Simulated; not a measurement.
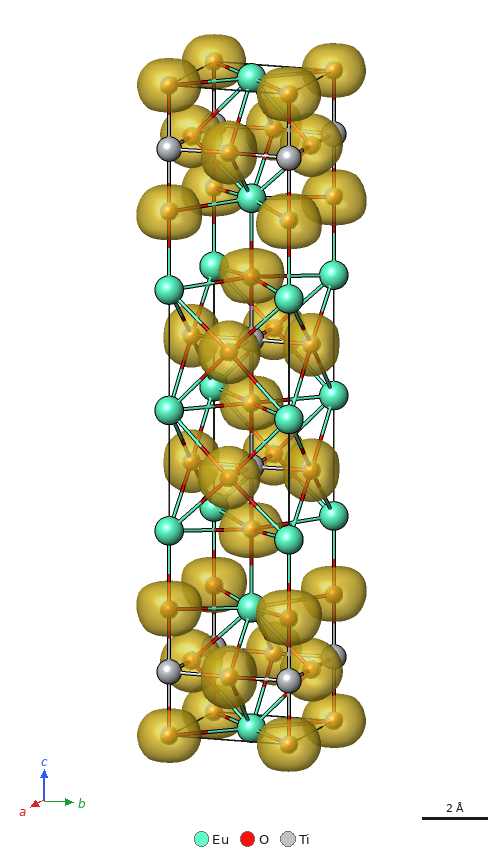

*Eu₃Ti₂O₇. Isosurface of the ELF at 0.6 (yellow), seen slightly off an axis. Only the valence region is drawn (cores and ρ < 0.01 e/Å³ removed). Sticks mark near contacts.*

Space group I4/mmm; a structure from a database of computed crystals, not necessarily the ambient phase; Hubbard U of 6 eV on Eu f and 4 eV on Ti d only; spin-polarised.

These are results of DFT PBE+U, scalar-relativistic, plane waves, PAW, not measurements.

In a PAW calculation such maps are meaningful between the atoms, not at the nuclei.

### Identify the bonds, lone pairs and shells in this picture.

The surface consists of 14 regions wrapped around O (the valence shell of each), counted in one cell of 24 atoms. Regions shared between cells count once. Along the contacts the grid gives the following. Ti–O (1.97 Å): the ELF peaks at about 0.80 in the valence shell of O, 0.6 Å from its nucleus, and is about 0.25 at the midpoint (no localised pair shows between them). Eu–O (2.47 Å): the ELF is about 0.10 at the midpoint; no shared electron pair shows on this line.

### Does the calculation give a band gap?

It is gapped, with a Kohn–Sham gap of 1.0 eV on the k-point mesh, an upper bound to the gap of this method.

The PBE+U cell relaxation behind this (12 atoms in its input) took 4.1 min of wall time on 8 threads of Arm Neoverse V2, with a peak memory of 2.9 GiB. The command was `dft run input.yaml --threads 8 --pin off --max-ram 14336MiB --backend cpu --events-out ev --progress --plain --runs-dir out`. The host was shared with other jobs. The program was a development build.
